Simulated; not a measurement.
**EuHfO3: which magnetic order is lowest**

A self-consistent run ends on one state, which hangs on the start. Several orders of EuHfO3 are therefore started and their energies compared.

Method: PBEsol with U = 6 eV on Eu f; plane-wave spin-polarised DFT, collinear, default PAW files, self-consistent single point.

### 1. The starting structure

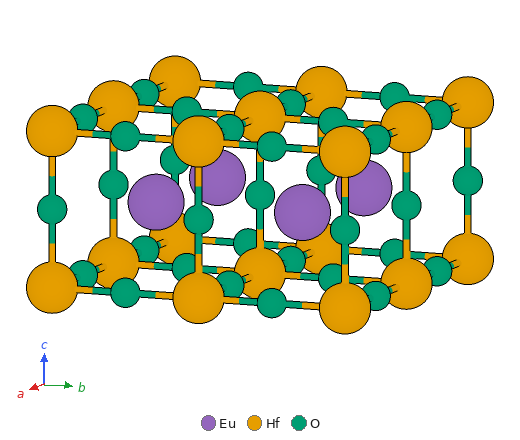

The cell as given, slightly off an axis (europium purple, hafnium orange, oxygen teal). 2×2×1 cells are drawn. Some periodic images of atoms are drawn too.

### 2. Start 1: ferro +

A self-consistent run from these starting moments shows which magnetic state they lead to.

All moments start parallel, the simplest order.

Contents of input.yaml:

```yaml
crystal:
  lattice:
    - [4.0976867235, 0.0, 0.0]
    - [0.0, 4.0976867235, 0.0]
    - [0.0, 0.0, 4.0976867235]
  atoms:
    - { symbol: Eu, position: [0.5, 0.5, 0.5], spin: 7.0 }
    - { symbol: Hf, position: [0.0, 0.0, 0.0] }
    - { symbol: O, position: [0.5, 0.0, 0.0] }
    - { symbol: O, position: [0.0, 0.5, 0.0] }
    - { symbol: O, position: [0.0, 0.0, 0.5] }
magnetization:
  spin_polarized: true
kpoints:
  mp_grid: { grid: [8, 8, 8] }
hamiltonian:
  xc: pbesol
  hubbard:
    sites: [{ species: Eu, l: f, u_eff: 6.0 }]
    projectors: ortho-atomic
scf:
  occupations: { method: fermi_dirac, width: 0.05 }
  lower_state_search: "off"
checkpoint:
  write: ground.run
  compress: false
  write_wavefunctions: false
  write_every: 100000
```

The run is started by

```
$ dft run input.yaml --threads 4 --pin off --max-ram 8192MiB --backend cpu --events-out ev --progress --plain --runs-dir out
```

The runs that follow: start 2: antiferro q=(1/2,1/2,1/2) +−; start 3: antiferro q=(0,0,1/2) +−; order 4, typed as antiferro q=(0,1/2,1/2) +−; ranking; do the couplings give these energies?. Settings of the main run: cutoff 420 eV, 8×8×8 k-mesh, Fermi-Dirac occupations, smearing width 0.05 eV, search for lower states off, start orbitals atoms, PAW set soft 2.

Q: Predict the largest site moment in that state and net moment a cell in that state.

The site moments add up to 6.83 μB, near the cell's 7.00 μB; the rest lies between the atoms. Of the runs that finished, the ferromagnetic state from the start «ferro +» lies lowest, with moments up to 6.88 μB, 1.1 meV a magnetic atom below the next, an antiferromagnetic state. The two lowest states lie so close that the mesh, the functional or spin–orbit coupling could swap them.

| Quantity | Value |
| --- | --- |
| lowest state found | ferromagnetic (started as ferro +) |
| largest site moment in that state | 6.88 μB |
| net moment a cell in that state | 7 μB |
| next state | antiferromagnetic, 1.11 meV a magnetic atom higher |

The moments on Eu change by no more than 1 % between the orders, so they keep their size. The couplings rank the orders as the self-consistent runs do; the largest miss is 0.707 meV, on an order at 1.23 meV.

Measured cost of this study's runs, whether or not they are used above (PBEsol+U, spin-polarised, EuHfO3, cutoff 420 eV), all on 4 threads of Intel Xeon 6975P-C (Granite Rapids), shared host:

| run | atoms | k-mesh | wall time |
| --- | --- | --- | --- |
| SCF | 5 | 8×8×8 | 3.6 s |
| SCF | 10 | 4×8×8 | 4 s |
| SCF | 10 | 8×8×4 | 8.7 s |
| SCF | 10 | 8×4×8 | 8.3 s |
| SCF, exchange couplings and bands, from a saved state | 5 | 8×8×8 | 46 s |

Each time is that of one step. Some steps read the files of earlier runs, which need not all be listed here.

[Logs and program files are shortened in this print: banners, set-up blocks, solver, clock and traceback lines can be left out without a mark of their own.]

[Logs are printed without paths, hosts, clocks, repeated set-up lines and the standing remarks that a program may print on its own settings, such as how far it seeks lower states.]

[Hosts, paths, dates, database ids (printed as entryN), source tags and the programs' standing remarks are cut or masked in the printed files.]

[Where a cell is said to come from a database of computed structures, the database is the Materials Project.]
